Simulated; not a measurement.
# Run report: MoH2Cl4O2 (charge −1), single-point calculation

System: MoH2Cl4O2, charge −1, multiplicity 2.
Method: UKS PBE0-D4/def2-SVP.

The geometry comes from this level: r2SCAN-D4/def2-SVPD.

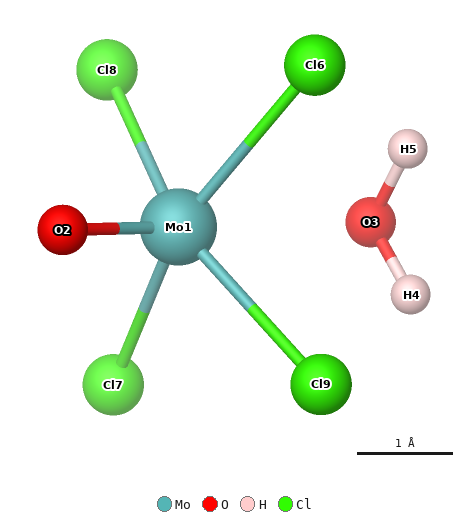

*The structure (ball-and-stick view, seen at a tilt; atoms are numbered from 1 in the order of the input). Sticks mark near contacts.*

## The input
```yaml
crystal:
  periodic: [false, false, false]
  atoms:
    - {symbol: Mo, position_ang: [-0.126472, 0.082159, 0.876446]}
    - {symbol: O, position_ang: [-0.021248, -0.092141, 2.524605]}
    - {symbol: O, position_ang: [-0.074610, 0.144052, -1.629686]}
    - {symbol: H, position_ang: [-0.175512, -0.818356, -1.723068]}
    - {symbol: H, position_ang: [0.885644, 0.289199, -1.673908]}
    - {symbol: Cl, position_ang: [2.239064, 0.168544, 0.312015]}
    - {symbol: Cl, position_ang: [-2.466956, 0.045682, 0.501603]}
    - {symbol: Cl, position_ang: [-0.172687, 2.437080, 0.607992]}
    - {symbol: Cl, position_ang: [-0.087222, -2.256230, 0.204011]}
basis:
  gaussian: {orbitals: def2-SVP, initial_orbitals: start.molden}
total_charge: -1
magnetization: {spin_polarized: true, initial_magnetization: 1}
hamiltonian: {xc: pbe0, dispersion: d4}
output: {orbitals: {seedname: orbitals}}
```

Launched with:
```bash
dft run in.yaml --threads 4 --pin off --events-out ev --progress --plain --max-ram 4787MiB
```

## What the program printed
```
Functional definition: PBE0
  name "PBE0"
  cite "Adamo & Barone, J. Chem. Phys. 110, 6158 (1999) doi:10.1063/1.478522"
  cite "Perdew, Burke & Ernzerhof, Phys. Rev. Lett. 77, 3865 (1996) doi:10.1103/PhysRevLett.77.3865"
  parent pbe
  parameter a = 0.25
  parameter kappa = 0.804
  parameter beta = 0.06672455060314922
  exchange = (1 - a)*pbe_x(kappa = kappa, mu = beta*pi^2/3) + a*exact_x
  correlation = pbe_c(beta = beta)
1326 factors; integrals over basis functions are off by at most 1.5e-3 eV
mean field evaluation 1: about -56042.5046 eV, gradient 7.3e0 eV
mean field evaluation 2: about -56042.7380 eV, gradient 2.1e-1 eV
mean field evaluation 4: about -56043.0098 eV, gradient 2.8e-3 eV
mean field evaluation 8: about -56034.3844 eV, gradient 4.6e1 eV
mean field evaluation 16: about -56043.0072 eV, gradient 6.4e-1 eV
mean field -56043.00976814 eV, -2059.5426216629 hartree, gradient 3.4e-5 eV, S^2 0.758512; 1 other end points of the search recorded, 0 dependent functions left out
reference -56043.00982310 eV, -2059.5426236824 hartree; 51, 50 occupied and 90, 91 virtual orbitals, 1326 factors
Total energy: -56043.40255580 eV, -2059.5570563432 hartree
```

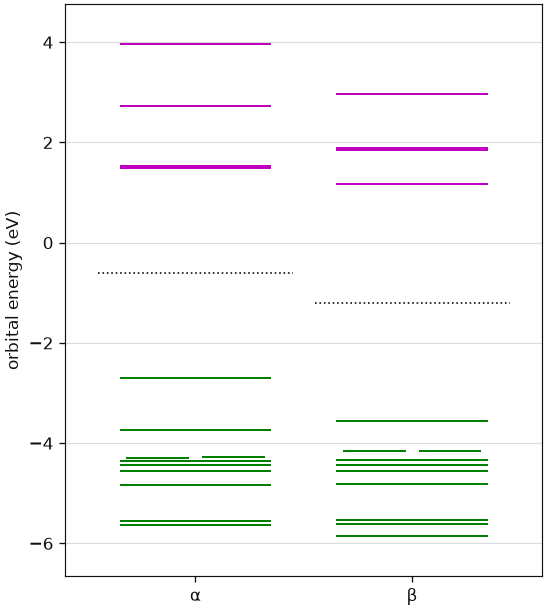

*Orbital energies near the frontier for α and β spins; the dotted line parts filled from empty levels, and levels within 0.02 eV of each other stand side by side.*

α: highest filled −2.70 eV, lowest empty 1.49 eV, 4.19 eV apart; β: highest filled −3.56 eV, lowest empty 1.16 eV, 4.72 eV apart.

## Key numbers

```tsv
quantity	value
outcome	converged
total energy	−56043.4026 eV
mean-field energy	−56043.0098 eV
dispersion energy	−0.3927 eV
⟨S²⟩	0.759
SCF solution under orbital rotations	stable
HOMO (either spin)	−2.70 eV
LUMO (either spin)	1.16 eV
hardware	4 threads of Arm Neoverse V1, 23 GiB of memory available, shared host
wall time	11 s (CPU time 41 s)
peak memory	0.65 GiB
```
